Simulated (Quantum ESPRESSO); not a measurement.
# MnFeAs: magnetism against uniaxial strain

Wanted: the trend of the moments of MnFeAs with uniaxial strain.

Program: Quantum ESPRESSO 7.5. Level of theory: LDA; plane waves with GBRV 1.5 LDA potentials, no spin-orbit coupling. Results are calculated unless marked as measured.

**1. The structure**

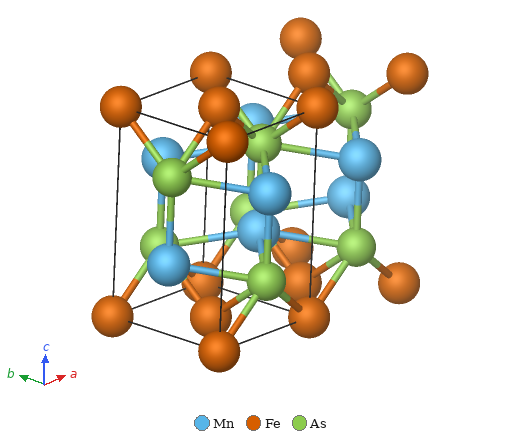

Start, viewed from a free direction; manganese blue, iron orange, arsenic green. 2×1×1 cells are drawn. Some periodic images of atoms are drawn too.

The cell comes from the Crystallography Open Database.

**2. Factor along z 0.94, ferro ++++**

Lengths along Cartesian z scale by the factor. Atoms keep their fractional places. Seeded atoms are those given a starting moment.

The input, pw.in:

```
&CONTROL
  calculation = 'scf'
  prefix = 'pwscf'
  outdir = './tmp'
  pseudo_dir = './pseudo'
  disk_io = 'nowf'
  tprnfor = .true.
  tstress = .true.
/
&SYSTEM
  ibrav = 0
  nat = 6
  ntyp = 3
  ecutwfc = 40
  ecutrho = 280
  nbnd = 53
  occupations = 'smearing'
  smearing = 'fd'
  degauss = 0.00734986
  nspin = 2
  starting_magnetization(1) = 0.2333
  starting_magnetization(2) = 0.175
  starting_magnetization(3) = 0
/
&ELECTRONS
  conv_thr = 1.2d-08
  electron_maxstep = 150
  mixing_beta = 0.3
/
ATOMIC_SPECIES
Mn     54.9380 mn_lda_v1.5.uspp.F.UPF
Fe     55.8450 fe_lda_v1.5.uspp.F.UPF
As     74.9216 as_lda_v1.uspp.F.UPF
CELL_PARAMETERS angstrom
   3.7429000000    0.0000000000    0.0000000000
   0.0000000000    3.7429000000    0.0000000000
   0.0000000000    0.0000000000    5.6350180000
ATOMIC_POSITIONS crystal
Mn      0.0000000000    0.5000000000    0.3293000000
Mn      0.5000000000    0.0000000000    0.6707000000
Fe      0.0000000000    0.0000000000    0.0000000000
Fe      0.5000000000    0.5000000000    0.0000000000
As      0.0000000000    0.5000000000    0.7460000000
As      0.5000000000    0.0000000000    0.2540000000
K_POINTS automatic
8 8 8 0 0 0
```

Launch:

```console
> OMP_NUM_THREADS=1 mpirun -n 2 pw.x -nk 2 -in pw.in > pw.out
```

Output:

```text
Program PWSCF v.7.5 starts

     Message from routine setup:
     using ibrav=0 with symmetry is DISCOURAGED, use correct ibrav instead

     K-points division:     npool     =       2
     Subspace diagonalization in iterative solution of the eigenvalue problem:

     bravais-lattice index     =            0
     lattice parameter (alat)  =       7.0731  a.u.
     unit-cell volume          =     532.7315 (a.u.)^3
     number of atoms/cell      =            6
     number of atomic types    =            3
     number of electrons       =        72.00
     number of Kohn-Sham states=           53
     kinetic-energy cutoff     =      40.0000  Ry
     charge density cutoff     =     280.0000  Ry
     scf convergence threshold =      1.2E-08
     mixing beta               =       0.3000
     number of iterations used =            8  plain     mixing
     Exchange-correlation= SLA  PZ   NOGX NOGC
                           (   1   1   0   0   0   0   0)

     celldm(1)=   7.073056  celldm(2)=   0.000000  celldm(3)=   0.000000
     celldm(4)=   0.000000  celldm(5)=   0.000000  celldm(6)=   0.000000

     crystal axes: (cart. coord. in units of alat)
               a(1) = (   1.000000   0.000000   0.000000 )
               a(2) = (   0.000000   1.000000   0.000000 )
               a(3) = (   0.000000   0.000000   1.505522 )

     reciprocal axes: (cart. coord. in units 2 pi/alat)
               b(1) = (  1.000000  0.000000  0.000000 )
               b(2) = (  0.000000  1.000000  0.000000 )
               b(3) = (  0.000000  0.000000  0.664221 )

     PseudoPot. # 1 for Mn read from file:
     mn_lda_v1.5.uspp.F.UPF
     Pseudo is Ultrasoft + core correction, Zval = 15.0

     PseudoPot. # 2 for Fe read from file:
     fe_lda_v1.5.uspp.F.UPF
     Pseudo is Ultrasoft + core correction, Zval = 16.0

     PseudoPot. # 3 for As read from file:
     as_lda_v1.uspp.F.UPF
     Pseudo is Ultrasoft + core correction, Zval =  5.0

     atomic species   valence    mass     pseudopotential
     Mn               15.00    54.93800     Mn( 1.00)
     Fe               16.00    55.84500     Fe( 1.00)
     As                5.00    74.92160     As( 1.00)

     Starting magnetic structure
     atomic species   magnetization
     Mn              0.233
     Fe              0.175
     As              0.000

     16 Sym. Ops., with inversion, found ( 8 have fractional translation)

   Cartesian axes

     site n.     atom                  positions (alat units)
         1        Mn     tau(   1) = (   0.0000000   0.5000000   0.4957684  )
         2        Mn     tau(   2) = (   0.5000000   0.0000000   1.0097536  )
         3        Fe     tau(   3) = (   0.0000000   0.0000000   0.0000000  )
         4        Fe     tau(   4) = (   0.5000000   0.5000000   0.0000000  )
         5        As     tau(   5) = (   0.0000000   0.5000000   1.1231194  )
         6        As     tau(   6) = (   0.5000000   0.0000000   0.3824026  )

     number of k points=    75  Fermi-Dirac smearing, width (Ry)=  0.0073
                       cart. coord. in units 2pi/alat
        k(    1) = (   0.0000000   0.0000000   0.0000000), wk =   0.0019531
        k(    2) = (   0.0000000   0.0000000   0.0830277), wk =   0.0039062
        k(    3) = (   0.0000000   0.0000000   0.1660554), wk =   0.0039062
        k(    4) = (   0.0000000   0.0000000   0.2490831), wk =   0.0039062
        k(    5) = (   0.0000000   0.0000000  -0.3321107), wk =   0.0019531
        [... 70 further k-points ...]

     Dense  grid:    42085 G-vectors     FFT dimensions: (  40,  40,  60)

     Smooth grid:    18259 G-vectors     FFT dimensions: (  30,  30,  45)

     Check: negative core charge=   -0.000036
     Generating pointlists ...
     new r_m :   0.2588 (alat units)  1.8304 (a.u.) for type    1
     new r_m :   0.2597 (alat units)  1.8366 (a.u.) for type    2
     new r_m :   0.2588 (alat units)  1.8304 (a.u.) for type    3

     Initial potential from superposition of free atoms

     starting charge      68.9994, renormalised to      72.0000
     Starting wfcs are   60 randomized atomic wfcs

     Self-consistent Calculation

     iteration #  1     ecut=    40.00 Ry     beta= 0.30
     Davidson diagonalization with overlap
     ethr =  1.00E-02,  avg # of iterations =  3.1

     total energy              =    -990.75551233 Ry
     estimated scf accuracy    <      31.16946349 Ry

     total magnetization       =     2.76 Bohr mag/cell
     absolute magnetization    =     2.89 Bohr mag/cell

     iteration #  2     ecut=    40.00 Ry     beta= 0.30
     Davidson diagonalization with overlap
     ethr =  1.00E-02,  avg # of iterations =  3.1

     total energy              =    -998.12221912 Ry
     estimated scf accuracy    <     141.53596182 Ry

     total magnetization       =     0.50 Bohr mag/cell
     absolute magnetization    =     0.62 Bohr mag/cell

     [... further iterations left out ...]

     iteration # 24     ecut=    40.00 Ry     beta= 0.30
     Davidson diagonalization with overlap
     ethr =  6.33E-11,  avg # of iterations =  1.6

     total energy              =   -1002.65570597 Ry
     estimated scf accuracy    <       0.00000002 Ry

     total magnetization       =     6.52 Bohr mag/cell
     absolute magnetization    =     6.89 Bohr mag/cell

     iteration # 25     ecut=    40.00 Ry     beta= 0.30
     Davidson diagonalization with overlap
     ethr =  2.44E-11,  avg # of iterations =  2.1

     Magnetic moment per site  (integrated on atomic sphere of radius R)
     atom   1 (R=0.259)  charge= 12.9705  magn=  2.7630
     atom   2 (R=0.259)  charge= 12.9705  magn=  2.7630
     atom   3 (R=0.260)  charge= 14.3224  magn=  0.3518
     atom   4 (R=0.260)  charge= 14.3224  magn=  0.3518
     atom   5 (R=0.259)  charge=  2.5456  magn= -0.0383
     atom   6 (R=0.259)  charge=  2.5456  magn= -0.0383

     End of self-consistent calculation

     Number of k-points >= 100: set verbosity='high' to print the bands.

     the Fermi energy is    14.9924 ev

!    total energy              =   -1002.65570600 Ry
     estimated scf accuracy    <          2.4E-10 Ry
     smearing contrib. (-TS)   =      -0.01684114 Ry
     internal energy E=F+TS    =   -1002.63886486 Ry

     The total energy is F=E-TS. E is the sum of the following terms:
     one-electron contribution =    -556.19476428 Ry
     hartree contribution      =     315.49184664 Ry
     xc contribution           =    -172.93242606 Ry
     ewald contribution        =    -589.00352116 Ry

     total magnetization       =     6.52 Bohr mag/cell
     absolute magnetization    =     6.89 Bohr mag/cell

     convergence has been achieved in  25 iterations

     Forces acting on atoms (cartesian axes, Ry/au):

     atom    1 type  1   force =     0.00000000    0.00000000   -0.03933609
     atom    2 type  1   force =     0.00000000    0.00000000    0.03933609
     atom    3 type  2   force =     0.00000000    0.00000000    0.00000000
     atom    4 type  2   force =     0.00000000    0.00000000    0.00000000
     atom    5 type  3   force =     0.00000000    0.00000000    0.01833630
     atom    6 type  3   force =     0.00000000    0.00000000   -0.01833630

     Total force =     0.061377     Total SCF correction =     0.000012

     Computing stress (Cartesian axis) and pressure

          total   stress  (Ry/bohr**3)                   (kbar)     P=      -94.62
  -0.00089606   0.00000000   0.00000000         -131.81        0.00        0.00
   0.00000000  -0.00089606   0.00000000            0.00     -131.81        0.00
   0.00000000   0.00000000  -0.00013743            0.00        0.00      -20.22

=------------------------------------------------------------------------------=
   JOB DONE.
=------------------------------------------------------------------------------=
```

Elapsed: 5.8 min, on 2 MPI ranks of Intel Xeon 6975P-C (Granite Rapids), shared host; peak memory 0.57 GiB.

Spin moment in the atom's sphere by atom:

| atom | spin moment in the atom's sphere (μB) |
| --- | --- |
| Mn1 | 2.76 |
| Mn2 | 2.76 |
| Fe3 | 0.35 |
| Fe4 | 0.35 |
| As5 | -0.04 |
| As6 | -0.04 |

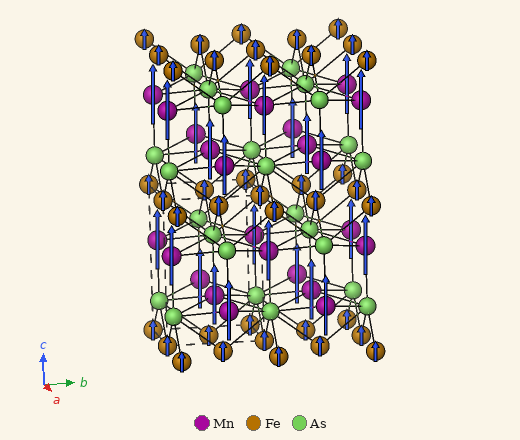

Spin moment in the atom's sphere as arrows, the longest 2.76 μB. Up and down stand for the sign. Arrows give size and sign along the axis of quantisation, drawn up and down the page. Each arrow also spans its atom, so small moments look longer than they are. 2×2×2 cells are drawn. Some periodic images of atoms are drawn too.

Numbers from this step:

```
smearing term TS       : 0.2291 eV
pressure               : -9.462 GPa
magnetization          : 6.516 μB
absolute magnetization : 6.89 μB
final state            : ferromagnetic
```

**3. Factor along z 0.94, antiferro +-+-**

The input, pw.in:

```
&CONTROL
  calculation = 'scf'
  prefix = 'pwscf'
  outdir = './tmp'
  pseudo_dir = './pseudo'
  disk_io = 'nowf'
  tprnfor = .true.
  tstress = .true.
/
&SYSTEM
  ibrav = 0
  nat = 6
  ntyp = 5
  ecutwfc = 40
  ecutrho = 280
  nbnd = 47
  occupations = 'smearing'
  smearing = 'fd'
  degauss = 0.00734986
  nspin = 2
  starting_magnetization(1) = 0.2333
  starting_magnetization(2) = -0.2333
  starting_magnetization(3) = 0.175
  starting_magnetization(4) = -0.175
  starting_magnetization(5) = 0
/
&ELECTRONS
  conv_thr = 1.2d-08
  electron_maxstep = 150
  mixing_beta = 0.3
/
ATOMIC_SPECIES
Mn1    54.9380 mn_lda_v1.5.uspp.F.UPF
Mn2    54.9380 mn_lda_v1.5.uspp.F.UPF
Fe1    55.8450 fe_lda_v1.5.uspp.F.UPF
Fe2    55.8450 fe_lda_v1.5.uspp.F.UPF
As     74.9216 as_lda_v1.uspp.F.UPF
CELL_PARAMETERS angstrom
   3.7429000000    0.0000000000    0.0000000000
   0.0000000000    3.7429000000    0.0000000000
   0.0000000000    0.0000000000    5.6350180000
ATOMIC_POSITIONS crystal
Mn1     0.0000000000    0.5000000000    0.3293000000
Mn2     0.5000000000    0.0000000000    0.6707000000
Fe1     0.0000000000    0.0000000000    0.0000000000
Fe2     0.5000000000    0.5000000000    0.0000000000
As      0.0000000000    0.5000000000    0.7460000000
As      0.5000000000    0.0000000000    0.2540000000
K_POINTS automatic
8 8 8 0 0 0
```

Output:

```text
     [... lines left out ...]
Program PWSCF v.7.5 starts
     [... lines left out ...]
     number of atoms/cell      =            6
     [... lines left out ...]
     number of electrons       =        72.00
     number of Kohn-Sham states=           47
     kinetic-energy cutoff     =      40.0000  Ry
     charge density cutoff     =     280.0000  Ry
     scf convergence threshold =      1.2E-08
     [... lines left out ...]
      4 Sym. Ops. (no inversion) found
     [... lines left out ...]
     number of k points=   125  Fermi-Dirac smearing, width (Ry)=  0.0073
     [... lines left out ...]
     iteration # 22     ecut=    40.00 Ry     beta= 0.30
     [... lines left out ...]
[key lines of the parts left out:]
total energy              =   -1002.66974436 Ry
total magnetization       =     0.00 Bohr mag/cell
```

The job ended after 7.5 min (2 MPI ranks; peak memory 0.71 GiB).

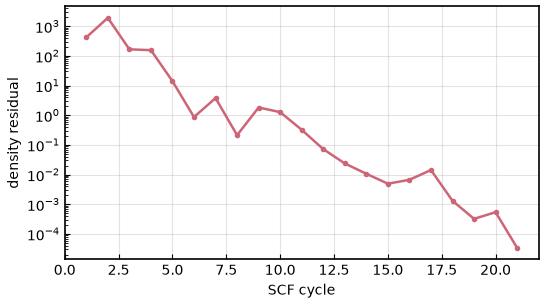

Residual by cycle in this run.

The run was cut off at its time limit.

After 21 cycles the residual stands at 3.4e-5.

**4. Factor along z 0.94, no spin polarisation**

The input, pw.in:

```
&CONTROL
  calculation = 'scf'
  prefix = 'pwscf'
  outdir = './tmp'
  pseudo_dir = './pseudo'
  disk_io = 'nowf'
  tprnfor = .true.
  tstress = .true.
/
&SYSTEM
  ibrav = 0
  nat = 6
  ntyp = 3
  ecutwfc = 40
  ecutrho = 280
  nbnd = 47
  occupations = 'smearing'
  smearing = 'fd'
  degauss = 0.00734986
/
&ELECTRONS
  conv_thr = 1.2d-08
  electron_maxstep = 150
  mixing_beta = 0.3
/
ATOMIC_SPECIES
Mn     54.9380 mn_lda_v1.5.uspp.F.UPF
Fe     55.8450 fe_lda_v1.5.uspp.F.UPF
As     74.9216 as_lda_v1.uspp.F.UPF
CELL_PARAMETERS angstrom
   3.7429000000    0.0000000000    0.0000000000
   0.0000000000    3.7429000000    0.0000000000
   0.0000000000    0.0000000000    5.6350180000
ATOMIC_POSITIONS crystal
Mn      0.0000000000    0.5000000000    0.3293000000
Mn      0.5000000000    0.0000000000    0.6707000000
Fe      0.0000000000    0.0000000000    0.0000000000
Fe      0.5000000000    0.5000000000    0.0000000000
As      0.0000000000    0.5000000000    0.7460000000
As      0.5000000000    0.0000000000    0.2540000000
K_POINTS automatic
8 8 8 0 0 0
```

Output:

```text
     [... lines left out ...]
Program PWSCF v.7.5 starts
     [... lines left out ...]
     number of atoms/cell      =            6
     [... lines left out ...]
     number of electrons       =        72.00
     number of Kohn-Sham states=           47
     kinetic-energy cutoff     =      40.0000  Ry
     charge density cutoff     =     280.0000  Ry
     scf convergence threshold =      1.2E-08
     [... lines left out ...]
     16 Sym. Ops., with inversion, found ( 8 have fractional translation)
     [... lines left out ...]
     number of k points=    75  Fermi-Dirac smearing, width (Ry)=  0.0073
     [... lines left out ...]
     iteration # 24     ecut=    40.00 Ry     beta= 0.30
     [... lines left out ...]
     the Fermi energy is    14.8876 ev
!    total energy              =   -1002.60930552 Ry
     estimated scf accuracy    <          1.7E-09 Ry
     smearing contrib. (-TS)   =      -0.02195227 Ry
     [... lines left out ...]
     convergence has been achieved in  24 iterations
     [... lines left out ...]
     Total force =     0.038957     Total SCF correction =     0.000097
     [... lines left out ...]
          total   stress  (Ry/bohr**3)                   (kbar)     P=     -203.84
     [... lines left out ...]
```

Wall time 2.6 min (2 MPI ranks); peak memory 0.4 GiB; 5.2 min of CPU time.

Read from the output:

| Item | Value |
| --- | --- |
| smearing term TS | 0.2987 eV |
| pressure | -20.38 GPa |
| final state | non-magnetic (no spin polarisation) |

**5. Factor along z 1.03, no spin polarisation**

pw.in: that of step 4 with these lines changed.

```diff
@@ -32,3 +32,3 @@
    0.0000000000    3.7429000000    0.0000000000
-   0.0000000000    0.0000000000    5.6350180000
+   0.0000000000    0.0000000000    6.1745410000
 ATOMIC_POSITIONS crystal
```

Output:

```text
     [... lines left out ...]
Program PWSCF v.7.5 starts
     [... lines left out ...]
     number of atoms/cell      =            6
     [... lines left out ...]
     number of electrons       =        72.00
     number of Kohn-Sham states=           47
     kinetic-energy cutoff     =      40.0000  Ry
     charge density cutoff     =     280.0000  Ry
     scf convergence threshold =      1.2E-08
     [... lines left out ...]
     16 Sym. Ops., with inversion, found ( 8 have fractional translation)
     [... lines left out ...]
     number of k points=    75  Fermi-Dirac smearing, width (Ry)=  0.0073
     [... lines left out ...]
     iteration # 11     ecut=    40.00 Ry     beta= 0.30
     [... lines left out ...]
[key lines of the parts left out:]
total energy              =   -1002.53699185 Ry
```

It took 76 s on 2 MPI ranks; peak memory 0.32 GiB.

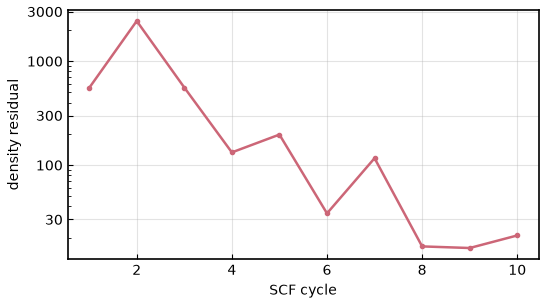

Residual by cycle in this run.

The run was cut off at its time limit.

After 10 cycles the residual stands at 21.

**6. The series**

The runs not shown differ from these in the moved quantity alone.

States, by row:

| c axis | ferro ++++ | antiferro +-+- | no spin polarisation |
| --- | --- | --- | --- |
| 0.94 | ferromagnetic | - | non-magnetic |
| 0.97 | ferromagnetic | - | - |
| 1 | ferromagnetic | - | - |
| 1.03 | - | - | - |
| 1.06 | - | - | - |

Largest site moment against c axis:

| c axis (factor) | largest site moment (μB) |
| --- | --- |
| 0.9400 | 2.76 |
| 0.9700 | 2.95 |
| 1.0000 | 3.07 |
| 1.0300 | - |
| 1.0600 | - |

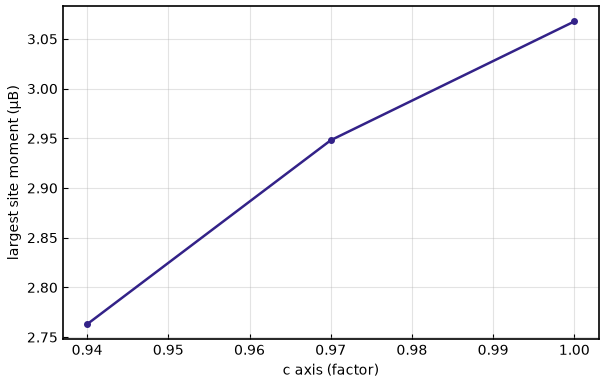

Largest site moment against c axis.

Energy less that of the parallel start against c axis:

| c axis (factor) | energy less that of the parallel start (meV a seeded atom) |
| --- | --- |
| 0.9400 | 158 |
| 0.9700 | - |
| 1.0000 | - |
| 1.0300 | - |
| 1.0600 | - |

Table of energy over the lowest by c axis; values in meV an atom:

| c axis (factor) | ferro ++++ | no spin polarisation |
| --- | --- | --- |
| 0.9400 | 0 | 105 |
| 0.9700 | 16.2 | - |
| 1.0000 | 51.2 | - |
| 1.0300 | - | - |
| 1.0600 | - | - |

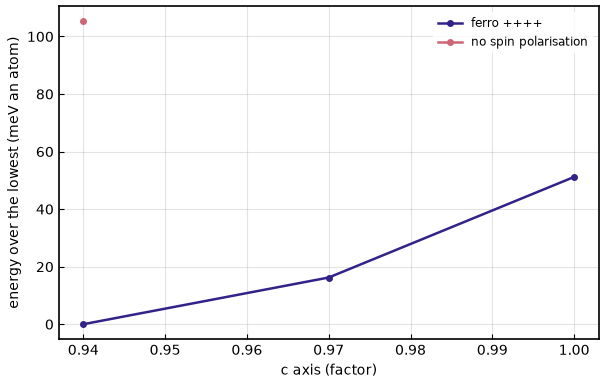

Energy over the lowest, plotted against c axis.

**7. What came out**

```json
{
  "moment, parallel start": "2.76 to 3.07 μB",
  "states met from these starts": "ferromagnetic"
}
```

**Reading.** The moment of the parallel start goes from 2.76 μB at 0.94 to 3.07 μB at 1. The net moment of the cell goes from 6.52 to 8.00 μB. The radius of the spheres follows the nearest distance, so part of the change of the site moments is the spheres'. No run of the start antiferro +-+- finished, so no opposed order was had. Dashes mark runs that did not finish or were not started for lack of time. Energies are free energies at an electronic temperature of 1160 K, which lowers moments and differences where the moments are itinerant.

[Logs and program files are shortened in this print: banners, set-up blocks, solver, clock and traceback lines can be left out without a mark of their own.]

[Logs are printed without paths, hosts, clocks, repeated set-up lines and the standing remarks that a program may print on its own settings, such as how far it seeks lower states.]

[Hosts, paths, dates, database ids (printed as entryN), source tags and the programs' standing remarks are cut or masked in the printed files.]

[Where a cell is said to come from a database of computed structures, the database is the Materials Project.]
